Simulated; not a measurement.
# How the atoms sit in Li₂S

Li₂S in the cubic space group Fm3̄m, with a = 5.567 Å. The picture shows the structure after relaxing cell and atoms with LDA.

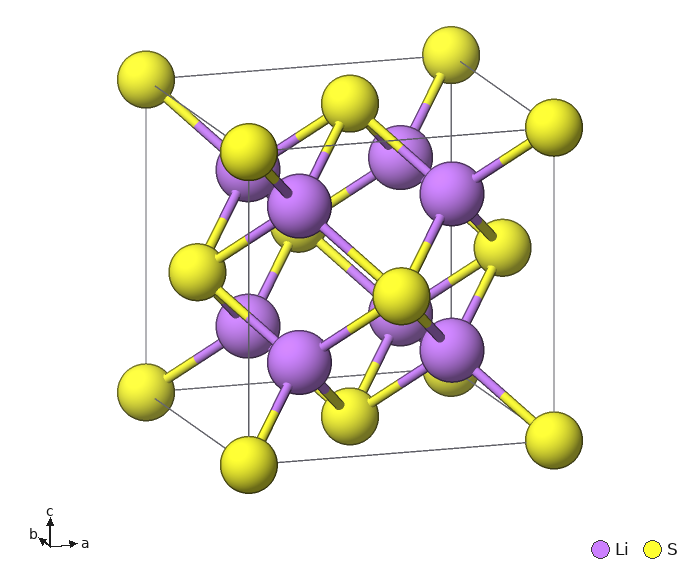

The frame is the conventional cell.

Around each Li lie four S, at the corners of a regular tetrahedron, 2.41 Å away. The LiS₄ tetrahedra share edges and corners with one another. Each S is bound to eight Li. The bonds link all atoms into one three-dimensional net.

The conventional cell holds 4 formula units in 172.5 Å³, which makes a density of 1.77 g/cm³.

Run time: 1.2 s on 4 threads of Arm Neoverse V1, shared host (cell relaxation, LDA, Li2S, 3 atoms, k-mesh 6×6×6, cutoff 420 eV).
